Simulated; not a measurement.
# Phonon dispersion of MnRh

MnRh (space group Pm3̄m, No. 221), a = 2.988 Å. Frequencies computed with PBEsol from force constants that density-functional perturbation theory gave on 4 × 4 × 4 wavevectors (a plane-wave cutoff of 420 eV and 16 × 16 × 16 k-points), at the computed lattice constants. The density of states beside it is slightly smoothed.

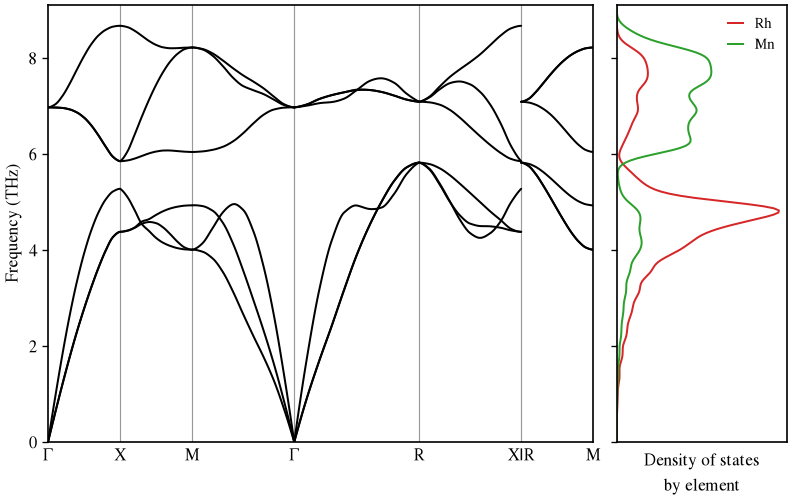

## Questions

1. What is the highest frequency on the path, in THz and in cm⁻¹?
2. Which of the acoustic branches coincide along a line from Γ?
3. What do the slopes of the acoustic branches at Γ tell?
4. How many atoms does the primitive cell hold, judging by the number of branches?

## Answers

1. 8.67 THz, which is 289 cm⁻¹.
2. Along Γ–X, for example, the two lowest branches coincide: they are the transverse acoustic pair, which reaches 4.38 THz at X.
3. The slopes of the acoustic branches next to Γ give speeds of sound towards X of 3.7 km/s for the two transverse waves and 5.6 km/s for the longitudinal one.
4. Two: there are 6 branches, three for each atom.

In the lowest 30 % of the frequency range Rh has 68 % of the density of states, in the highest quarter Mn has 79 %.

The run is spin-polarised and ferromagnetic; other magnetic orders weren't compared here.

Measured cost: 13 min on 4 threads of Arm Neoverse V2, shared host (DFPT phonons, PBEsol, spin-polarised, MnRh, 2 atoms, k-mesh 16×16×16, cutoff 420 eV, q-mesh 4×4×4).
